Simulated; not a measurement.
# C10H19NTi: a spread of methods and bases, part 2 of 2

Gaussian basis; the settings change from run to run. The steps go on from the part before.

## (7) PBEsol/aug-cc-pVDZ

This run has charge -1, multiplicity 2, a grid of angular degree 47, D3(BJ) with three-body dispersion.

Input file in.yaml:

```yaml
crystal:
  periodic: [false, false, false]
  atoms:
    - {symbol: C, position_ang: [0.409197, 2.539620, -0.441530]}
    - {symbol: N, position_ang: [0.226728, 1.514292, 0.551832]}
    - {symbol: C, position_ang: [0.948801, 1.785824, 1.765542]}
    - {symbol: Ti, position_ang: [-0.602897, -0.156092, 0.218516]}
    - {symbol: C, position_ang: [-1.985410, 0.227819, -1.314851]}
    - {symbol: C, position_ang: [-1.847001, -0.378194, 1.898307]}
    - {symbol: C, position_ang: [0.412511, -2.167360, 1.002549]}
    - {symbol: C, position_ang: [-0.500296, -2.570309, 0.009524]}
    - {symbol: C, position_ang: [-0.086357, -2.012860, -1.212541]}
    - {symbol: C, position_ang: [1.094458, -1.264280, -0.989230]}
    - {symbol: C, position_ang: [1.876645, -0.516431, -2.014945]}
    - {symbol: C, position_ang: [1.401121, -1.372803, 0.384805]}
    - {symbol: H, position_ang: [1.471178, 2.676645, -0.698265]}
    - {symbol: H, position_ang: [0.033499, 3.508984, -0.082797]}
    - {symbol: H, position_ang: [-0.130619, 2.297631, -1.359178]}
    - {symbol: H, position_ang: [0.808632, 0.983030, 2.493177]}
    - {symbol: H, position_ang: [2.029815, 1.894291, 1.584129]}
    - {symbol: H, position_ang: [0.600417, 2.716783, 2.235626]}
    - {symbol: H, position_ang: [-1.542768, 0.390384, -2.302530]}
    - {symbol: H, position_ang: [-2.491448, 1.151088, -1.003004]}
    - {symbol: H, position_ang: [-2.734677, -0.564026, -1.405037]}
    - {symbol: H, position_ang: [-1.289229, -0.369020, 2.840731]}
    - {symbol: H, position_ang: [-2.497743, 0.504869, 1.883828]}
    - {symbol: H, position_ang: [-2.467216, -1.277720, 1.879762]}
    - {symbol: H, position_ang: [0.352738, -2.407164, 2.053253]}
    - {symbol: H, position_ang: [-1.394737, -3.153220, 0.171526]}
    - {symbol: H, position_ang: [-0.590985, -2.117002, -2.161257]}
    - {symbol: H, position_ang: [2.481153, 0.268315, -1.557207]}
    - {symbol: H, position_ang: [1.224968, -0.052391, -2.758846]}
    - {symbol: H, position_ang: [2.555033, -1.187606, -2.550551]}
    - {symbol: H, position_ang: [2.234497, -0.893086, 0.878663]}
basis:
  gaussian: {orbitals: aug-cc-pVDZ, final_grid: {core_spheres: 20, valence_spheres: 16, degree: 47}}
total_charge: -1
magnetization: {spin_polarized: true, initial_magnetization: 1}
hamiltonian: {xc: {name: PBEsol}, dispersion: d3bjatm}
```

Run with:

```
$ dft run in.yaml --threads 11 --pin off --events-out ev --progress --plain --max-ram 166912MiB --backend cuda --devices 0, --max-vram 75GiB
```

Log, shortened:

```text
Functional definition: PBEsol
  name "PBEsol"
  cite "Perdew et al., Phys. Rev. Lett. 100, 136406 (2008) doi:10.1103/PhysRevLett.100.136406"
  cite "Perdew, Burke & Ernzerhof, Phys. Rev. Lett. 77, 3865 (1996) doi:10.1103/PhysRevLett.77.3865"
  parent pbesol
[...]
4304 factors; their error is unknown
[...]
mean field -35187.61521776 eV, -1293.1210082303 hartree, gradient 1.7e-6 eV, S^2 0.752041; 10 other end points of the search recorded, 0 dependent functions left out
reference -35187.61531441 eV, -1293.1210117823 hartree; 55, 54 occupied and 428, 429 virtual orbitals, 4304 factors
Total energy: -35188.08747160 eV, -1293.1383632389 hartree
```

Run time: 36 s. Hardware: 1 × H100 with 11 threads of AMD EPYC 7R13, shared host.

⟨S²⟩ 0.752.

## (8) B2PLYP/cc-pVTZ-DK

Edit in.yaml of step 7 so:

```diff
@@ -35,5 +35,3 @@
 basis:
-  gaussian: {orbitals: aug-cc-pVDZ, final_grid: {core_spheres: 20, valence_spheres: 16, degree: 47}}
-total_charge: -1
-magnetization: {spin_polarized: true, initial_magnetization: 1}
-hamiltonian: {xc: {name: PBEsol}, dispersion: d3bjatm}
+  gaussian: {orbitals: cc-pVTZ-DK}
+hamiltonian: {xc: {name: B2PLYP}}
```

The command is unchanged.

Log, shortened:

```text
Functional definition: B2PLYP
  name "B2PLYP"
  cite "Grimme, J. Chem. Phys. 124, 034108 (2006) doi:10.1063/1.2148954"
  cite "Becke, Phys. Rev. A 38, 3098 (1988) doi:10.1103/PhysRevA.38.3098"
  cite "Lee, Yang & Parr, Phys. Rev. B 37, 785 (1988) doi:10.1103/PhysRevB.37.785"
[...]
3879 factors; integrals over basis functions are off by at most 1.1e-3 eV
[...]
mean field -35377.03916055 eV, -1300.0822097317 hartree, gradient 8.8e-6 eV, S^2 0.000000; 0 other end points of the search recorded, 0 dependent functions left out
16 core orbitals not correlated: weight in the atoms' cores, before any rotation towards them, 1.000 or more for the frozen orbitals, at most 0.000 for the correlated occupied ones
reference -35377.03943505 eV, -1300.0822198193 hartree; 38, 38 occupied and 610, 610 virtual orbitals, 3879 factors
second order -80.54009748 eV of doubles, -0.00000000 eV of singles
Total energy: -35398.78526136 eV, -1300.8813641967 hartree
Relativity: scalar
```

Run time: 7.5 s. Hardware: 1 × H100 with 11 threads of AMD EPYC 7R13, shared host; peak host memory 5.1 GiB.

## (9) PBE0-DH/def2-TZVPP

Options: high accuracy.

Edit in.yaml of step 8 so:

```diff
@@ -35,3 +35,4 @@
 basis:
-  gaussian: {orbitals: cc-pVTZ-DK}
-hamiltonian: {xc: {name: B2PLYP}}
+  gaussian: {orbitals: def2-TZVPP}
+hamiltonian: {xc: {name: PBE0-DH}}
+accuracy: high
```

The command is unchanged.

Log, shortened:

```text
Functional definition: PBE0-DH
  name "PBE0-DH"
  cite "Brémond & Adamo, J. Chem. Phys. 135, 024106 (2011) doi:10.1063/1.3604569"
  cite "Perdew, Burke & Ernzerhof, Phys. Rev. Lett. 77, 3865 (1996) doi:10.1103/PhysRevLett.77.3865"
[...]
12331 factors; integrals over basis functions are off by at most 2.2e-7 eV
[...]
mean field -35260.18716798 eV, -1295.7879782101 hartree, gradient 3.5e-8 eV, S^2 0.000000; 0 other end points of the search recorded, 0 dependent functions left out
16 core orbitals not correlated: weight in the atoms' cores, before any rotation towards them, 1.000 or more for the frozen orbitals, at most 0.000 for the correlated occupied ones
reference -35260.18717114 eV, -1295.7879783261 hartree; 38, 38 occupied and 617, 617 virtual orbitals, 12331 factors
second order -81.30078977 eV of doubles, -0.00000000 eV of singles
Total energy: -35270.34976986 eV, -1296.1614469407 hartree
```

It took 17 s on 1 × H100 with 11 threads of AMD EPYC 7R13, shared host; peak host memory 18 GiB.

## (10) wPBEh/def2-TZVPD

Edit in.yaml of step 9 so:

```diff
@@ -35,4 +35,3 @@
 basis:
-  gaussian: {orbitals: def2-TZVPP}
-hamiltonian: {xc: {name: PBE0-DH}}
-accuracy: high
+  gaussian: {orbitals: def2-TZVPD}
+hamiltonian: {xc: {name: wPBEh}}
```

The command is unchanged.

Log, shortened:

```text
Functional definition: wPBEh
  name "wPBEh"
  cite "Heyd, Scuseria & Ernzerhof, J. Chem. Phys. 118, 8207 (2003) doi:10.1063/1.1564060"
  cite "Krukau, Vydrov, Izmaylov & Scuseria, J. Chem. Phys. 125, 224106 (2006) doi:10.1063/1.2404663"
  cite "Heyd & Scuseria, J. Chem. Phys. 120, 7274 (2004) doi:10.1063/1.1668634"
  cite "Ernzerhof & Perdew, J. Chem. Phys. 109, 3313 (1998) doi:10.1063/1.476928"
  cite "Perdew, Burke & Ernzerhof, Phys. Rev. Lett. 77, 3865 (1996) doi:10.1103/PhysRevLett.77.3865"
  parent pbe
[...]
3378 factors; their error is unknown
366 factors; integrals over basis functions are off by at most 1.9e-7 eV
[...]
mean field -35271.95620933 eV, -1296.2204825022 hartree, gradient 7.3e-5 eV, S^2 0.000000; 0 other end points of the search recorded, 0 dependent functions left out
reference -35271.95629819 eV, -1296.2204857679 hartree; 54, 54 occupied and 572, 572 virtual orbitals, 3378 factors
Total energy: -35271.95629819 eV, -1296.2204857679 hartree
```

Wall time 3.5 s (1 × H100 with 11 threads of AMD EPYC 7R13, shared host).

## (11) The runs in one table

| level | charge | multiplicity | geometry | functions | energy (eV) | time |
| --- | --- | --- | --- | --- | --- | --- |
| HSE06/aug-pcseg-2 | 0 | 3 | shaken | 1024 | -35241.265 | 61 s |
| PBE0-DH/x2c-TZVPPall | 0 | 1 | relaxed | 671 | -35393.861 | 11 s |
| r2SCANh/ANO-RCC-VTZP | 0 | 1 | shaken | 655 | -35385.409 | 17 s |
| BHLYP/ANO-RCC-VTZP | 0 | 3 | shaken, point charge | 655 | -35402.287 | 29 s |
| CAM-B3LYP/aug-pcseg-2 | 0 | 1 | relaxed, point charge | 1024 | -35285.757 | 35 s |
| PBEsol/aug-cc-pVDZ | -1 | 2 | relaxed | 483 | -35188.087 | 36 s |
| B2PLYP/cc-pVTZ-DK | 0 | 1 | relaxed | 664 | -35398.785 | 7.5 s |
| PBE0-DH/def2-TZVPP | 0 | 1 | relaxed | 671 | -35270.350 | 17 s |
| wPBEh/def2-TZVPD | 0 | 1 | relaxed | 626 | -35271.956 | 3.5 s |

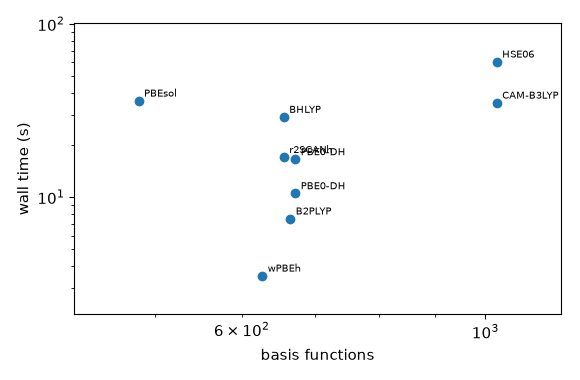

Wall time against the number of basis functions (shared host).

## (12) Outcome

This closing draws on all 2 parts.

| quantity | value |
| --- | --- |
| runs | 9 |
| quickest | wPBEh/def2-TZVPD, 3.5 s |
| slowest | HSE06/aug-pcseg-2, 61 s |
| spread of total energies, same state and geometry | 128.4 eV |

HSE06/aug-pcseg-2 took 17 times as long as wPBEh/def2-TZVPD. The jobs differ in tasks and options as well as level. Total energies at one charge and spin differ by 128 eV between levels, so only differences within one level mean anything. Some of these runs are scalar-relativistic and others not, which shifts the totals of all-electron atoms past neon by eV; core potentials, where a basis has them, take the core out of the total altogether. At the PBE0-D4/def2-TZVP geometry and in the same state, runs without warnings or point charges leave forces up to 0.16 eV/Å (PBE0-DH/x2c-TZVPPall), against 34.2 eV/Å where the atoms were moved.
